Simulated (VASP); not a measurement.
# Li2ZnCl4 (Fd-3m): formation energy of the defect Li_Zn, part 5 of 6

Aim: the formation energy and local structure of the defect Li_Zn in Li2ZnCl4 (Fd-3m). The start is a computed cell from the Materials Project.

VASP 6.6.1, plane waves and PAW; the level of theory is named at each step.

So far. Step 6 (Reference Li): The run ended after 5 ionic steps, 0.002 eV below its first step, once forces and stress met EDIFFG = -0.02. Step 6 (Reference Li): Energy at zero smearing: -1.96127 eV.

### Step 7. Relaxing the defect, spin collinear, charge 0

This step: PBEsol, spin-polarised, with small moments to start from; plane waves and PAW (Li, Zn, Cl) (VASP 6.6.1).

System of this step: Li17Zn7Cl32 (Li_Zn). The cell holds 56 atoms: 17 Li, 7 Zn and 32 Cl. Its edges and angles: a = 10.237 Å, b = 10.237 Å, c = 10.237 Å, α = 90.0°, β = 90.0°, γ = 90.0°. It derives from Li2ZnCl4 (Li2ZnCl4 (Fd-3m)). Nearest the centre at fractional (0.250, 0.250, 0.250): Li17 at 0.06 Å, Cl33 at 2.24 Å, Cl53 at 2.25 Å, Cl25 at 2.27 Å, Cl49 at 2.30 Å, Li15 at 4.24 Å, Li1 at 4.24 Å, Li6 at 4.24 Å.

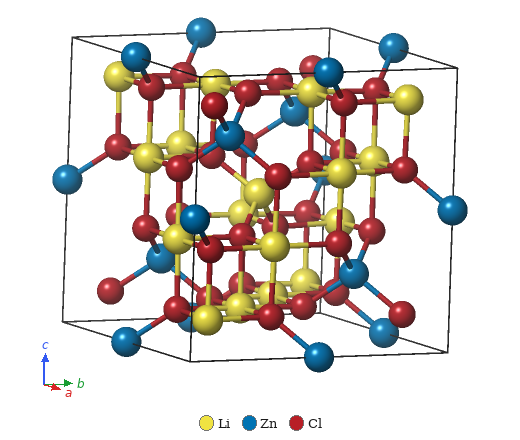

The cell of this step (lithium yellow, zinc blue, chlorine red). Some periodic images of atoms are drawn too.

Atoms within 3.3 Å of the defect's centre start slightly displaced, with symmetry off, so that a distortion can develop. The atoms relax at the host's fixed cell.

INCAR reads:

```
SYSTEM = Li17Zn7Cl32
PREC = Normal
ENCUT = 300
EDIFF = 1E-05
NELM = 120
ISMEAR = 0
SIGMA = 0.05
LREAL = Auto
ALGO = Fast
GGA = PS
ISPIN = 2
MAGMOM = 0 0 0 0 0 0 0 0 0 0 0 0 0 0 0 0 0.6 0 0 0 0 0 0 0 0.6 0 0 0 0 0 0 0 0.6 0 0 0 0 0 0 0 0 0 0 0 0 0 0 0 0 0 0 0 0.6 0 0 0
LORBIT = 11
LWAVE = True
LCHARG = .TRUE.
NCORE = 4
IBRION = 2
NSW = 50
ISIF = 2
EDIFFG = -0.03
POTIM = 0.4
MAXMIX = 40
ISYM = 0
```

POSCAR reads:

```
Li17Zn7Cl32
1.0
   10.2365805708      0.0000000000      0.0000000000
    0.0000000000     10.2365805708      0.0000000000
    0.0000000000      0.0000000000     10.2365805708
Li Zn Cl
17 7 32
Direct
    0.3750000000      0.3750000000      0.6250000000
    0.3750000000      0.8750000000      0.1250000000
    0.8750000000      0.3750000000      0.1250000000
    0.8750000000      0.8750000000      0.6250000000
    0.3750000000      0.1250000000      0.8750000000
    0.3750000000      0.6250000000      0.3750000000
    0.8750000000      0.1250000000      0.3750000000
    0.8750000000      0.6250000000      0.8750000000
    0.1250000000      0.1250000000      0.6250000000
    0.1250000000      0.6250000000      0.1250000000
    0.6250000000      0.1250000000      0.1250000000
    0.6250000000      0.6250000000      0.6250000000
    0.1250000000      0.3750000000      0.8750000000
    0.1250000000      0.8750000000      0.3750000000
    0.6250000000      0.3750000000      0.3750000000
    0.6250000000      0.8750000000      0.8750000000
    0.2487209500      0.2465717000      0.2550975100
    0.0000000000      0.0000000000      0.0000000000
    0.0000000000      0.5000000000      0.5000000000
    0.5000000000      0.0000000000      0.5000000000
    0.5000000000      0.5000000000      0.0000000000
    0.2500000000      0.7500000000      0.7500000000
    0.7500000000      0.2500000000      0.7500000000
    0.7500000000      0.7500000000      0.2500000000
    0.3812487300      0.1198826600      0.1270332400
    0.3783064600      0.6216935400      0.6216935400
    0.8783064600      0.1216935400      0.6216935400
    0.8783064600      0.6216935400      0.1216935400
    0.3716935400      0.3716935400      0.8716935400
    0.3716935400      0.8716935400      0.3716935400
    0.8716935400      0.3716935400      0.3716935400
    0.8716935400      0.8716935400      0.8716935400
    0.3787783200      0.3765904700      0.3743757900
    0.3783064600      0.8783064600      0.8783064600
    0.8783064600      0.3783064600      0.8783064600
    0.8783064600      0.8783064600      0.3783064600
    0.3716935400      0.1283064600      0.6283064600
    0.3716935400      0.6283064600      0.1283064600
    0.8716935400      0.1283064600      0.1283064600
    0.8716935400      0.6283064600      0.6283064600
    0.1283064600      0.3716935400      0.6283064600
    0.1283064600      0.8716935400      0.1283064600
    0.6283064600      0.3716935400      0.1283064600
    0.6283064600      0.8716935400      0.6283064600
    0.1283064600      0.1283064600      0.8716935400
    0.1283064600      0.6283064600      0.3716935400
    0.6283064600      0.1283064600      0.3716935400
    0.6283064600      0.6283064600      0.8716935400
    0.1226296300      0.3772546000      0.1161204800
    0.1216935400      0.8783064600      0.6216935400
    0.6216935400      0.3783064600      0.6216935400
    0.6216935400      0.8783064600      0.1216935400
    0.1225747500      0.1213826800      0.3748315100
    0.1216935400      0.6216935400      0.8783064600
    0.6216935400      0.1216935400      0.8783064600
    0.6216935400      0.6216935400      0.3783064600
```

KPOINTS reads:

```
Automatic mesh
0
Gamma
1 1 1
0 0 0
```

PAW data sets: Li, Zn and Cl (PBE family, release 64).

On the command line:

```bash
> mpirun -np 4 vasp_gam
```

Output:

```text
[... set-up lines as in an earlier step ...]
 entering main loop
       N       E                     dE             d eps       ncg     rms          rms(c)
DAV:   1     0.322462772147E+04    0.32246E+04   -0.10692E+05   784   0.118E+03
DAV:   2     0.363019835801E+03   -0.28616E+04   -0.27375E+04   904   0.329E+02
DAV:   3    -0.171182077025E+03   -0.53420E+03   -0.52729E+03   872   0.151E+02
DAV:   4    -0.200638255959E+03   -0.29456E+02   -0.29221E+02   912   0.415E+01
DAV:   5    -0.201297972903E+03   -0.65972E+00   -0.65863E+00   912   0.700E+00    0.201E+01
RMM:   6    -0.192946675707E+03    0.83513E+01   -0.23210E+01   784   0.109E+01    0.176E+01
RMM:   7    -0.192184306079E+03    0.76237E+00   -0.96931E+00   784   0.703E+00    0.788E+00
RMM:   8    -0.192396470591E+03   -0.21216E+00   -0.35723E+00   846   0.350E+00    0.468E+00
RMM:   9    -0.192353357528E+03    0.43113E-01   -0.68624E-01   784   0.242E+00    0.134E+00
RMM:  10    -0.192348019006E+03    0.53385E-02   -0.13942E-01   796   0.885E-01    0.856E-01
RMM:  11    -0.192342322761E+03    0.56962E-02   -0.38722E-02   827   0.421E-01    0.565E-01
RMM:  12    -0.192341453970E+03    0.86879E-03   -0.10224E-02   811   0.228E-01    0.305E-01
RMM:  13    -0.192342051293E+03   -0.59732E-03   -0.72242E-03   815   0.146E-01    0.226E-01
RMM:  14    -0.192342002878E+03    0.48416E-04   -0.14635E-03   800   0.740E-02    0.118E-01
RMM:  15    -0.192342003203E+03   -0.32505E-06   -0.64483E-04   735   0.404E-02    0.109E-01
RMM:  16    -0.192342069252E+03   -0.66049E-04   -0.16484E-04   711   0.273E-02    0.467E-02
RMM:  17    -0.192342100802E+03   -0.31551E-04   -0.77942E-05   640   0.153E-02    0.331E-02
RMM:  18    -0.192342100433E+03    0.36946E-06   -0.18746E-05   503   0.918E-03
   1 F= -.19234210E+03 E0= -.19231849E+03  d E =-.192342E+03  mag=     0.7859
 curvature:   0.00 expect dE= 0.000E+00 dE for cont linesearch  0.000E+00
 trial: gam= 0.00000 g(F)=  0.792E-01 g(S)=  0.000E+00 ort = 0.000E+00 (trialstep = 0.100E+01)
 search vector abs. value=  0.792E-01
 bond charge predicted
       N       E                     dE             d eps       ncg     rms          rms(c)
DAV:   1    -0.192396049292E+03   -0.53948E-01   -0.50428E+00   856   0.322E+00    0.116E+00
RMM:   2    -0.192411458274E+03   -0.15409E-01   -0.17848E-01   784   0.680E-01    0.248E-01
RMM:   3    -0.192413605603E+03   -0.21473E-02   -0.24288E-02   784   0.279E-01    0.264E-01
RMM:   4    -0.192413494492E+03    0.11111E-03   -0.46677E-03   792   0.121E-01    0.210E-01
RMM:   5    -0.192413296085E+03    0.19841E-03   -0.14711E-03   784   0.633E-02    0.796E-02
RMM:   6    -0.192413352078E+03   -0.55993E-04   -0.80507E-04   729   0.382E-02    0.323E-02
RMM:   7    -0.192413340813E+03    0.11265E-04   -0.82226E-05   573   0.180E-02    0.345E-02
RMM:   8    -0.192413354991E+03   -0.14178E-04   -0.13255E-04   610   0.147E-02    0.159E-02
RMM:   9    -0.192413347049E+03    0.79420E-05   -0.43607E-05   531   0.910E-03
   2 F= -.19241335E+03 E0= -.19238903E+03  d E =-.712466E-01  mag=     0.6421
[... from here on, the cycles between the ionic steps are left out ...]
   3 F= -.19253730E+03 E0= -.19251085E+03  d E =-.195197E+00  mag=     0.0798
   4 F= -.19255049E+03 E0= -.19252406E+03  d E =-.208391E+00  mag=    -0.0525
   5 F= -.19256384E+03 E0= -.19253737E+03  d E =-.133451E-01  mag=    -0.0037
   6 F= -.19256704E+03 E0= -.19254056E+03  d E =-.165465E-01  mag=     0.0048
   7 F= -.19257446E+03 E0= -.19254797E+03  d E =-.742520E-02  mag=    -0.0054
   8 F= -.19257926E+03 E0= -.19255276E+03  d E =-.122177E-01  mag=    -0.0126
   9 F= -.19257962E+03 E0= -.19255312E+03  d E =-.125795E-01  mag=    -0.0111
  10 F= -.19258177E+03 E0= -.19255527E+03  d E =-.215349E-02  mag=    -0.0307
  11 F= -.19258241E+03 E0= -.19255591E+03  d E =-.278969E-02  mag=    -0.0053
 curvature:  -3.76 expect dE=-0.239E-02 dE for cont linesearch -0.696E-05
 trial: gam= 0.71764 g(F)=  0.636E-03 g(S)=  0.000E+00 ort =-0.485E-04 (trialstep = 0.347E+01)
 search vector abs. value=  0.122E-02
 bond charge predicted
       N       E                     dE             d eps       ncg     rms          rms(c)
DAV:   1    -0.192581103949E+03    0.12976E-02   -0.65010E-01   832   0.151E+00    0.481E-01
RMM:   2    -0.192588341432E+03   -0.72375E-02   -0.55607E-02   784   0.418E-01    0.114E+00
RMM:   3    -0.192583502890E+03    0.48385E-02   -0.87100E-03   784   0.196E-01    0.277E-01
RMM:   4    -0.192583350838E+03    0.15205E-03   -0.34853E-03   791   0.980E-02    0.157E-01
RMM:   5    -0.192583379976E+03   -0.29139E-04   -0.77608E-04   788   0.584E-02    0.149E-01
RMM:   6    -0.192583367405E+03    0.12571E-04   -0.14404E-04   681   0.287E-02    0.156E-01
RMM:   7    -0.192583345912E+03    0.21492E-04   -0.64629E-05   656   0.169E-02    0.489E-02
RMM:   8    -0.192583345033E+03    0.87928E-06   -0.43479E-05   587   0.107E-02
  12 F= -.19258335E+03 E0= -.19255685E+03  d E =-.937782E-03  mag=     0.0057
 trial-energy change:   -0.000938  1 .order   -0.000986   -0.002084    0.000112
 step:   3.2670(harm=  3.2921)  dis= 0.00515  next Energy=  -192.583348 (dE=-0.941E-03)
 reached required accuracy - stopping structural energy minimisation
 writing wavefunctions
```

Wall time 1.8 min (4 MPI ranks of Intel Xeon 6975P-C (Granite Rapids), shared host); peak memory 0.84 GiB; 7.2 min of CPU time.

Parts of OUTCAR (step 7):

```text
   k-points           NKPTS =      1   k-points in BZ     NKDIM =      1   number of bands    NBANDS=    196

   NELECT =     325.0000    total number of electrons

 E-fermi :   0.1883

 spin component 1
 k-point     1 :       0.0000    0.0000    0.0000
  band No.  band energies     occupation
    ...
    159       0.0234      1.00000
    160       0.0234      1.00000
    161       0.1537      0.83641
    162       0.1539      0.83498
    163       0.1545      0.83078
    164       4.3809      0.00000
    165       4.7920      0.00000
    166       6.0922      0.00000
    167       6.0937      0.00000
    168       6.0963      0.00000
    ...

 spin component 2
 k-point     1 :       0.0000    0.0000    0.0000
  band No.  band energies     occupation
    ...
    159       0.0236      1.00000
    160       0.0237      1.00000
    161       0.1539      0.83494
    162       0.1541      0.83352
    163       0.1547      0.82938
    164       4.3811      0.00000
    165       4.7922      0.00000
    166       6.0924      0.00000
    167       6.0939      0.00000
    168       6.0965      0.00000
    ...

  Total       -0.7229809     -0.7223853     -0.7433653     -0.0092388      0.0063013      0.0076340
  in kB       -1.0798729     -1.0789834     -1.1103200     -0.0137995      0.0094118      0.0114024
  external PRESSURE =      -1.0897254 kB  Pullay stress =       0.0000000 kB

 POSITION                                       TOTAL-FORCE (eV/Angst)
 -----------------------------------------------------------------------------------
      3.84070      3.83726      6.32197        -0.004845     -0.005301     -0.002603
      3.84086      9.02638      1.28101        -0.004616      0.008310      0.003357
      9.03374      3.83799      1.27644         0.001197     -0.006504      0.005604
      8.95468      8.95524      6.39980        -0.001132     -0.002431      0.000893
      3.83968      1.27915      9.03615        -0.005738      0.004581     -0.003568
      3.84045      6.32374      3.83800        -0.004607     -0.006042     -0.003199
      9.02726      1.27644      3.83997         0.007834      0.004713     -0.004299
      8.95502      6.39940      8.95562        -0.001489      0.001749     -0.004716
      1.27940      1.27652      6.32529         0.005394      0.004464     -0.004748
      1.28070      6.32056      1.27651         0.005768     -0.000977      0.005740
      6.32894      1.27775      1.28054        -0.008833      0.003731      0.003549
      6.39914      6.39973      6.39970         0.002808      0.001552      0.001641
      1.28041      3.83796      9.02332         0.004668     -0.005319      0.010425
      1.27756      9.02445      3.83838         0.005693      0.007601     -0.004007
      6.32739      3.83934      3.83699        -0.007822     -0.005640     -0.003065
      6.39970      8.95475      8.95536         0.002411     -0.002309     -0.001172
      2.55774      2.55591      2.56067        -0.000322      0.000768     -0.001415
      0.01378      0.01074      0.01167         0.004036      0.003824      0.001535
      0.01243      5.10531      5.10487         0.006046     -0.006079     -0.000894
      5.10635      0.01128      5.10627        -0.006044      0.004980     -0.003976
      5.10698      5.10419      0.01172        -0.003228     -0.002771     -0.000664
      2.56004      7.67717      7.67808         0.001586     -0.000062     -0.004700
      7.67564      2.55875      7.67805         0.001171     -0.002716     -0.004883
      7.67894      7.67359      2.55780        -0.002953      0.003899      0.006247
[...]
-----------------------------------------------------------------------------------
    total drift:                               -0.000895     -0.005295     -0.001327

  FREE ENERGIE OF THE ION-ELECTRON SYSTEM (eV)
  ---------------------------------------------------
  free  energy   TOTEN  =      -192.5833450330 eV

  energy  without entropy=     -192.5303453591  energy(sigma->0) =     -192.55684520

 magnetization (x)
# of ion       s       p       d       tot
------------------------------------------
    1        0.000   0.000   0.000   0.000
    2        0.000   0.000   0.000   0.000
    3        0.000   0.000   0.000   0.000
    4       -0.000   0.000   0.000   0.000
    5        0.000   0.000   0.000   0.000
    6        0.000   0.000   0.000   0.000
    7        0.000   0.000   0.000   0.000
    8       -0.000   0.000   0.000   0.000
    9        0.000   0.000   0.000   0.000
   10        0.000   0.000   0.000   0.000
   11        0.000   0.000   0.000   0.000
   12       -0.000   0.000   0.000   0.000
   13        0.000   0.000   0.000   0.000
   14        0.000   0.000   0.000   0.000
   15        0.000   0.000   0.000   0.000
   16       -0.000   0.000   0.000   0.000
   17        0.000   0.000   0.000   0.000
   18       -0.000  -0.000   0.000   0.000
   19       -0.000  -0.000   0.000   0.000
   20       -0.000  -0.000   0.000   0.000
   21       -0.000  -0.000   0.000   0.000
   22       -0.000   0.000   0.000   0.000
   23       -0.000   0.000   0.000   0.000
[...]
--------------------------------------------------
tot         -0.000   0.003   0.000   0.003

[... 5 parts as in an earlier step ...]

[... 4 further parts left out ...]
```

Step by step:

```csv
step,energy less that of the first step (eV),largest force (eV/Å)
1,0.0000,0.8063
2,-0.0712,0.6005
3,-0.1952,0.1698
4,-0.2084,0.1205
5,-0.2217,0.1317
6,-0.2249,0.1178
7,-0.2324,0.0974
8,-0.2372,0.0590
9,-0.2375,0.0678
10,-0.2397,0.0408
11,-0.2403,0.0335
12,-0.2412,0.0293
```

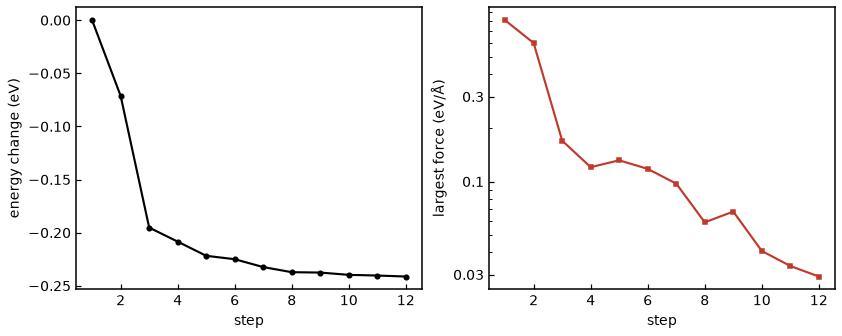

Energy and largest force along the relaxation.

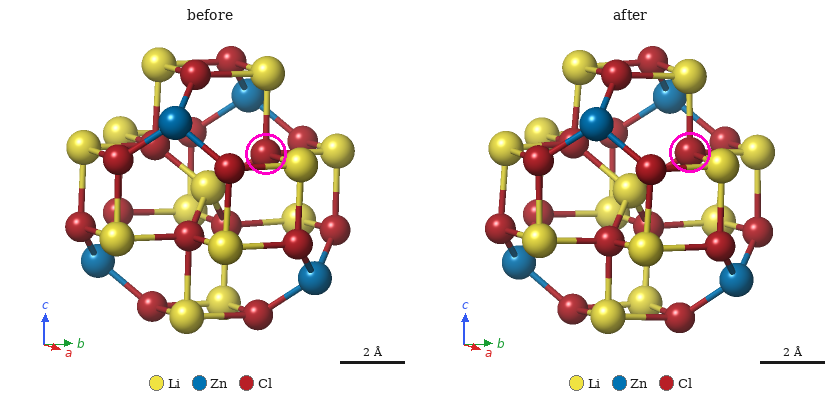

Before and after: the atoms that start within 5 Å of the centre. Cl33, which moves most, is ringed if it is among them.

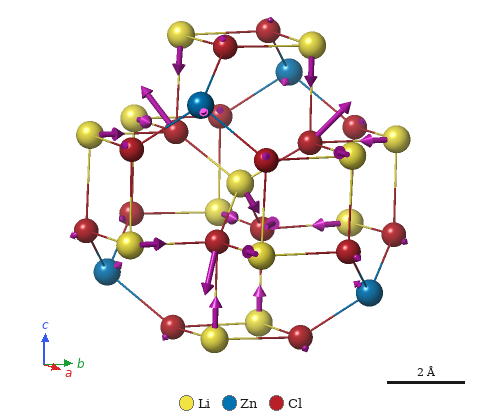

Displacements in the relaxation near the centre, exaggerated; the longest in the cell stands for 0.12 Å.

The atoms that moved most (Å):

```csv
atom,dx,dy,dz,length
Cl33,0.047,0.067,0.089,0.120
Cl53,-0.062,-0.052,0.087,0.119
Cl25,0.022,-0.034,-0.104,0.111
Cl49,-0.059,0.060,0.005,0.084
Li5,0.001,0.000,0.079,0.079
Li10,0.001,-0.077,-0.003,0.077
Li3,0.077,-0.001,-0.003,0.077
Li1,0.002,-0.001,-0.076,0.076
```

This step gave:

```
electronic cycles                                 : 108
electrons                                         : 325
free energy (TOTEN)                               : -192.5833 eV
energy at zero smearing                           : -192.5568 eV
Fermi energy                                      : 0.1883 eV
moment of the cell, from the last line of the log : 0.01 μB
```

The spin moment in the PAW sphere vanishes on all atoms.

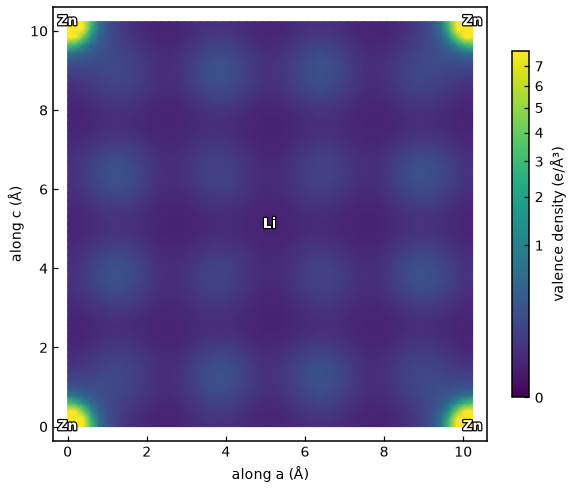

Valence density in the ac plane at fractional y = 0.250, through the centre, with atoms of Li and Zn within 0.45 Å of it. It is the smooth field of the valence electrons, not physical close to the nuclei. The colour scale is stretched toward low values.

The run ended after 12 ionic steps, 0.241 eV below its first step, once the forces on the free atoms met EDIFFG = -0.03.

The 4 first neighbours (Cl) lie 2.27 Å from the site in the perfect crystal and 2.36 Å on average after the relaxation (+3.9 %).

Levels at the Fermi energy are partly filled: the carrier is shared among close levels or spread over a band.

(Continued in part 6 of 6.)

[Lines on the potential files, build, host, timing and source positions are cut from VASP's logs without a mark.]

[Logs are printed without paths, hosts, clocks, repeated set-up lines and the standing remarks that a program may print on its own settings, such as how far it seeks lower states.]

[Hosts, paths, dates, database ids (printed as entryN), source tags and the programs' standing remarks are cut or masked in the printed files.]

[Runs that stopped without an error message from VASP are left out.]

[In band tables of VASP the shares of atoms and orbitals are scaled to a sum of 1 inside the atoms' spheres.]
